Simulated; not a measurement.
**K2RbTiF6: densities and their changes**

Space group I4/mmm; not relaxed (largest force 0.4 eV/Å); the calculation finds a residual pressure of about 3 GPa at this fixed cell; spin-polarised. Net moment 1.0 μB in the 10-atom cell of the calculation; other magnetic orders weren't tried. Effective Hubbard U: 4.0 eV on Ti d. The cell comes from a database of computed structures, not from a measurement.

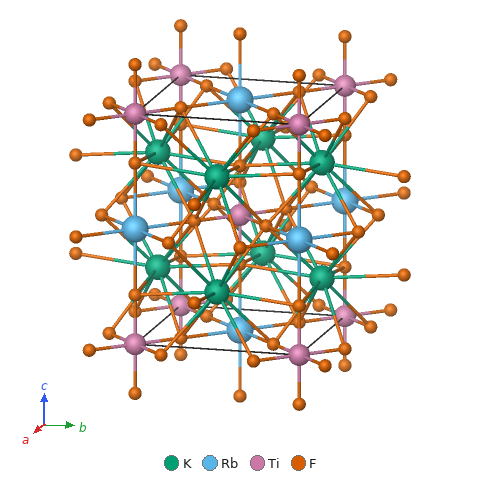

The conventional cell.

Input

```
crystal:
  lattice:
    - [-3.2342706093, 3.2342706093, 4.4995076]
    - [3.2342706093, -3.2342706093, 4.4995076]
    - [3.2342706093, 3.2342706093, -4.4995076]
  atoms:
    - { symbol: K, position: [0.75, 0.25, 0.5] }
    - { symbol: K, position: [0.25, 0.75, 0.5] }
    - { symbol: Rb, position: [0.5, 0.5, 0.0] }
    - { symbol: Ti, position: [0.0, 0.0, 0.0], spin: 1.0 }
    - { symbol: F, position: [0.78203659, 0.78203659, 0.56407318] }
    - { symbol: F, position: [0.21796341, 0.78203659, 0.0] }
    - { symbol: F, position: [0.21796341, 0.21796341, 0.43592682] }
    - { symbol: F, position: [0.21364921, 0.21364921, 0.0] }
    - { symbol: F, position: [0.78635079, 0.78635079, 0.0] }
    - { symbol: F, position: [0.78203659, 0.21796341, 0.0] }
magnetization:
  spin_polarized: true
basis:
  ecutwfc: 420
  fft_grid_basis: typed
kpoints:
  mp_grid: { grid: [6, 6, 6] }
hamiltonian:
  xc: pbe
  hubbard: { sites: [{ species: Ti, l: d, u_eff: 4.0 }] }
  pseudopotentials: { kind: paw }
scf:
  occupations: { method: gaussian, width: 0.05 }
output:
  forces: true
  stress: true
  eigenvalues: true
  bader: true
  write_density: true
  volumetric_format: npy
  populations: true
  elf: true
```

Run with:

```sh
dft run input.yaml --threads 2 --pin off --max-ram 4096MiB --backend cpu --events-out ev --progress --plain --runs-dir out
```

The picture shows the conventional cell (a = 6.47 Å, b = 6.47 Å, c = 9.00 Å, α = 90.00°, β = 90.00°, γ = 90.00°).

Method: DFT PBE+U, scalar-relativistic, plane waves, PAW.

Core electrons are frozen (PAW), so the maps are meaningful between the atoms, not at the nuclei.

### 1. Bonding charge

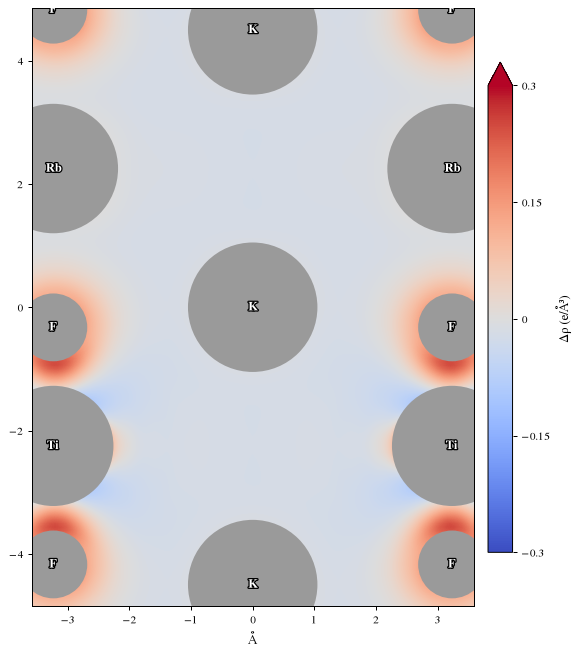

Bonding charge density, ρ(crystal) − Σ ρ(neutral atoms): a map on the (100) plane of the conventional cell, with grey discs over the atomic cores. Cores are masked to 1.0 Å (K), 1.0 Å (Rb), 1.0 Å (Ti) and 0.6 Å (F).

Where does charge go when the atoms form this crystal?

F–Ti (1.92 Å): Δρ is +0.06 e/Å³ at the midpoint (inside or at the edge of a masked core, so read it with care).
F–Rb (2.58 Å): Δρ is about zero at the midpoint, so little or no bond charge builds up halfway.
F–K (3.22 Å): Δρ is −0.014 e/Å³ at the midpoint, so little or no bond charge builds up halfway.
Over the whole cell, outside the masked cores, the largest gain lies at the edge of the masked core of F, and the largest loss lies at the edge of the masked core of Ti.
The rearranged charge, half the integral of |Δρ|, is about 0.23 e an atom.
Bader charges: K +0.92, Rb +0.88, Ti +2.19 and F −0.82 e.

### 2. Taking out a sublattice

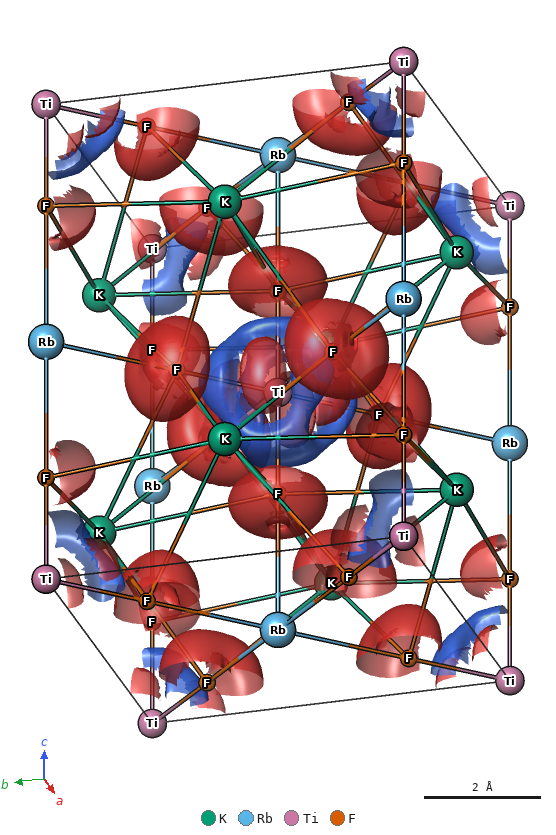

Density of the crystal less the densities of its K sublattice and of the rest (Rb, Ti and F), each computed alone with the atoms in place (the rest with spin, the K sublattice without): red surfaces at +0.02 and blue ones at −0.02 e/Å³, in the conventional cell seen at an oblique angle (the regions close to the nuclei are left out). Cores are masked to 1.0 Å (K), 1.0 Å (Rb), 1.0 Å (Ti) and 0.6 Å (F).

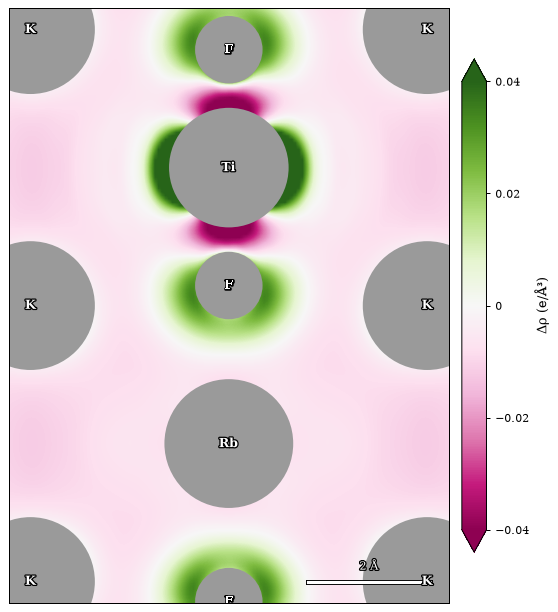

Second picture: a map on the (100) plane of the conventional cell, with grey discs over the atomic cores.

How does charge move when the K sublattice is put in?

Over the whole cell, outside the masked cores, the largest gain lies at the edge of the masked core of Ti, and the largest loss, 0.06 e/Å³, lies 0.9 Å from a fluorine nucleus and 1.1 Å from a titanium one. About 0.5 e is rearranged for each K atom. By Bader's partition K carries +0.92 e, so it gives electrons to the rest.

How much energy binds the K sublattice to the rest, with both frozen?

E(crystal) − E(K sublattice) − E(rest) is −4.6 eV for each K atom (negative: bound). The references are the frozen sublattices, not the elements, so this isn't a formation energy. A moment in a sublattice run without spin would make it less negative.

### 3. Change of volume

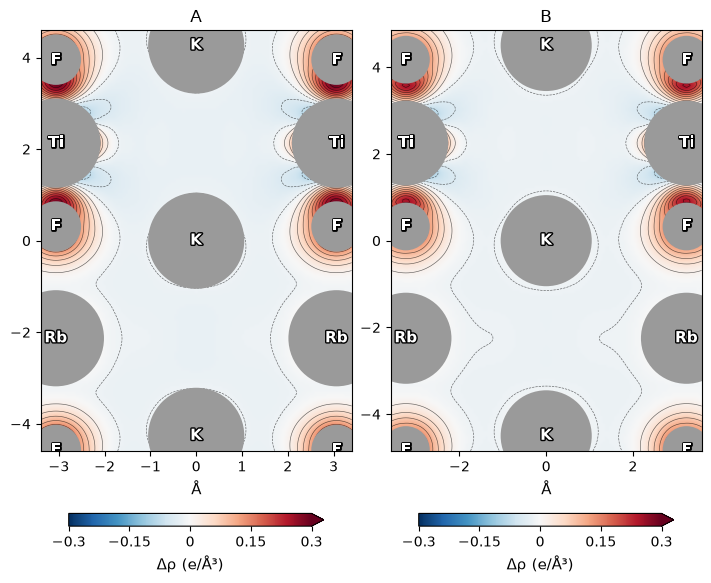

K2RbTiF6: deformation density on the (010) plane of the conventional cell at two volumes, with the same fractional coordinates and one colour scale. Grey discs cover the cores.

How do the two volumes compare, and how does the bonding charge respond?

B is the larger cell: A has 85 % of the volume of B. From B to A, F–K goes from 3.22 to 3.05 Å, and Δρ at its midpoint from −0.014 to −0.016 e/Å³. The pressure is 3 GPa in B and 16 GPa in A. Bader charges in B: K +0.92, Rb +0.88, Ti +2.19 and F −0.82 e; in A: K +0.90, Rb +0.86, Ti +2.16 and F −0.80 e. The rearranged charge is 0.23 e an atom in B and 0.22 e in A. The net moment is 1.00 μB a cell in B and 1.00 μB in A. The scaled cell isn't relaxed: forces reach 2.3 eV/Å.

### 4. Putting it together

The two pressures give a mean stiffness −ΔP/Δln V of about 82 GPa over this range, with the atoms held at their fractional positions.

Run times: 6.6 min (base cell), 110 s (the rest), 6.4 s (sublattice K) and 5.6 min (scaled cell), on 2 threads of Arm Neoverse N1, with other jobs on the host.
